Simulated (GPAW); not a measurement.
```cif
data_structure
_symmetry_space_group_name_H-M 'P 1'
_symmetry_Int_Tables_number 1
_cell_length_a 2.7542
_cell_length_b 2.7542
_cell_length_c 3.2140
_cell_angle_alpha 90.000
_cell_angle_beta 90.000
_cell_angle_gamma 90.000
_cell_volume 24.38
loop_
_atom_site_label
_atom_site_type_symbol
_atom_site_fract_x
_atom_site_fract_y
_atom_site_fract_z
_atom_site_occupancy
Zn1 Zn 0.50000 0.50000 0.50000 1
Ni1 Ni 0.00000 0.00000 0.00000 1
```

Space group P4/mmm; computed pressure about −15 GPa in this cell; spin-polarised.

All numbers below come from GPAW Kohn-Sham DFT of a periodic cell, LDA, GPAW PAW data sets (gpaw-data 1.2.1) in GPAW.

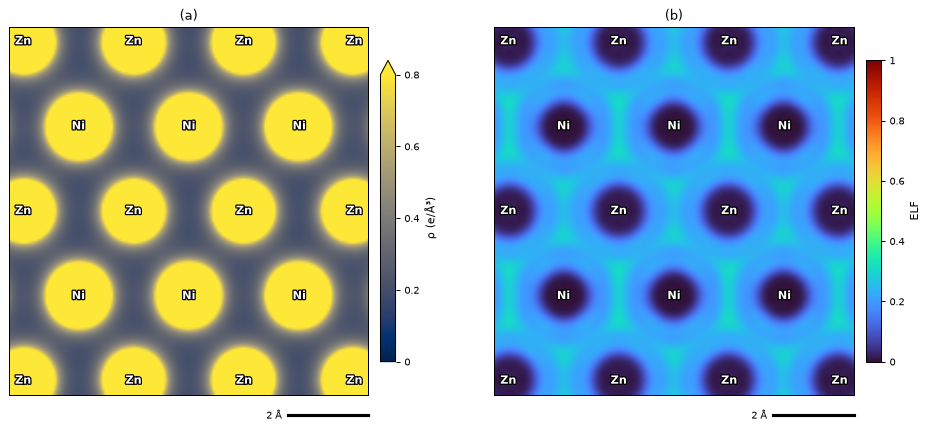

ZnNi. (a) valence electron density; (b) ELF on the (011̄) plane of the conventional cell.

**Read the bonding off the picture.**

The plane passes through Zn and Ni nuclei.
Zn–Ni (2.52 Å): the density is about 0.29 e/Å³ at the midpoint; the ELF is about 0.25 at the midpoint; no localised pair shows between them.
Zn–Zn (2.75 Å): ρ is about 0.22 e/Å³ halfway; the ELF is about 0.25 at the midpoint: no localised pair shows between them.
Ni–Ni (2.75 Å): the density is about 0.24 e/Å³ at the midpoint; the ELF is about 0.30 at the midpoint: no shared electron pair shows on this line.
Between the atoms the lowest density in this plane is 0.21 e/Å³.

Timing: the LDA single point behind this (2 atoms in its input) took 64 s of wall time on one thread of Arm Neoverse V2. The host was shared with other jobs, which can slow a run.
